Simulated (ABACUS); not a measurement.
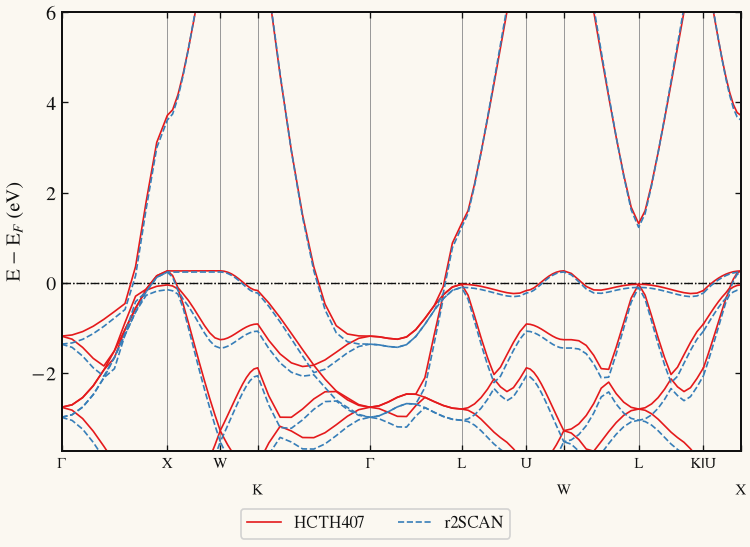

Band structures of fcc Pd, space group Fm-3m (No. 225), 1 atom in the primitive cell (cubic a = 3.893 Å), by two methods on the same cell. Each is counted from its own Fermi level.

What changes from one method to the other?

Both give a metal. Levels within 1 eV of the Fermi level differ by 0.08 eV on average and by 0.24 eV at most (between Γ and X). Filled levels 1 to 5 eV under it lie 0.24 eV deeper on average in r2SCAN than in HCTH407.

Settings. HCTH407: SG15 ONCV 1.2 PBE, no spin polarisation, no spin-orbit coupling, 1116 eV cutoff, Fermi-Dirac smearing of 0.05 eV (ABACUS 3.10.1). r2SCAN: SG15 ONCV 1.2 PBE, no spin polarisation, no spin-orbit coupling, 1293 eV cutoff, Fermi-Dirac smearing of 0.05 eV (ABACUS 3.10.1).

The density is read from an earlier self-consistent run, whose mesh may be coarse. The potentials were made for another functional.

Wall times: HCTH407 band structure, 7.9 s on 4 MPI ranks of Intel Xeon Platinum 8259CL (Skylake/Cascade Lake); r2SCAN band structure, 17 s on 4 MPI ranks of AMD EPYC 7R13 (Zen 3). This isn't a like-for-like benchmark. The hosts were shared, so the times are rough.
